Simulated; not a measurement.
# LaZrN2: one candidate of a structure search

Where does this trial cell of LaZrN2 go when cell and atoms are let free?

Method: DFT PBE, scalar-relativistic, plane waves, PAW.

## (1) Starting point

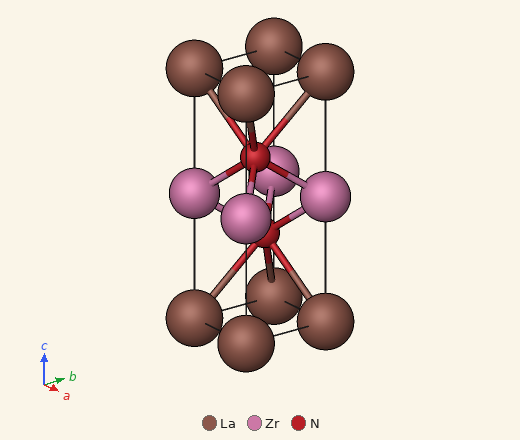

Start, viewed slightly off an axis; lanthanum brown, zirconium pink, nitrogen red. Atoms on the faces are drawn again on the opposite ones.

Coordinates:

```cif
data_structure
_symmetry_space_group_name_H-M 'P-3m1'
_symmetry_Int_Tables_number 164
_cell_length_a 3.4766
_cell_length_b 3.4766
_cell_length_c 6.7242
_cell_angle_alpha 90.000
_cell_angle_beta 90.000
_cell_angle_gamma 120.000
_cell_volume 70.39
loop_
_atom_site_label
_atom_site_type_symbol
_atom_site_symmetry_multiplicity
_atom_site_Wyckoff_symbol
_atom_site_fract_x
_atom_site_fract_y
_atom_site_fract_z
_atom_site_occupancy
La1 La 1 a 0.00000 0.00000 0.00000 1
Zr1 Zr 1 b 0.00000 0.00000 0.50000 1
N1 N 2 d 0.66667 0.33333 0.68330 1
```

A structure generator made this guess: species swapped into a database cell of TlCrTe2 (P-3m1, No. 164), with Zr on the Cr sites, La on the Tl sites and N on the Te sites. The dimensions are guesses.

## (2) A first look at the guess

File input.yaml:

```yaml
crystal:
  lattice:
    - [3.47664271, 0.0, 0.0]
    - [-1.73832135, 3.0108609, 0.0]
    - [0.0, 0.0, 6.72422184]
  atoms:
    - { symbol: La, position: [0.0, 0.0, 0.0] }
    - { symbol: Zr, position: [0.0, 0.0, 0.5] }
    - { symbol: "N", position: [0.66666667, 0.33333333, 0.68330264] }
    - { symbol: "N", position: [0.33333333, 0.66666667, 0.31669736] }
basis:
  ecutwfc: 420
kpoints:
  mp_grid: { grid: [6, 6, 4] }
hamiltonian:
  xc: pbe
scf:
  occupations: { method: gaussian, width: 0.1 }
  lower_state_search: "off"
output:
  forces: true
  stress: true
  eigenvalues: true
```

Command:

```bash
> dft run input.yaml --threads 1 --pin off --max-ram 2560MiB --backend cpu --events-out ev --progress --plain --runs-dir out
```

Log, shortened:

```text
[...]
SCF converged after 8 iterations
Free energy (F): -11206.038130 eV
[...]
E sigma→0 (E₀):  -11206.030415 eV
Entropy (-TS):   -0.015429 eV (-3.857 meV/atom)
Fermi energy:    11.984957 eV
[...]
--- Forces (eV/Å), atoms counted from 1 ---
  atom   1  La     0.00000000    -0.00000000     0.00000000
  atom   2  Zr     0.00000000     0.00000000     0.00000000
  atom   3  N      0.00000000     0.00000000     0.37245813
  atom   4  N     -0.00000000    -0.00000000    -0.37245813
[...]
--- Stress (GPa, compression-positive) ---
      -14.610597      -0.000000      -0.000000
       -0.000000     -14.610597      -0.000000
        0.000000      -0.000000     -21.196835
  P = ⅓ Tr σ = -16.8060 GPa (-168.060 kbar)
--- Band table (eV; the first three rows and the last of 24) ---
  k-point 0: bands = ["-37.2269", "-20.8912", "-15.3101", "-15.0067", "-15.0067", "-4.7504", "-3.6206", "-3.6206", "-1.5564", "0.0552", "7.6617", "8.9320", "8.9320", "10.7536", "10.9189", "11.3337", "11.3337", "13.2410", "13.8556", "13.8556", "13.9045"]
[...]
```

Wall time 3.1 s (1 thread of Intel Xeon at 2.70GHz, shared host); peak memory 0.39 GiB.

The probe gives pressure -16.8 GPa, largest force 0.37 eV/Å, gap on this mesh none (metal). A guess like this is first relaxed loosely on the coarse mesh.

(Continued in part 2 of 3.)
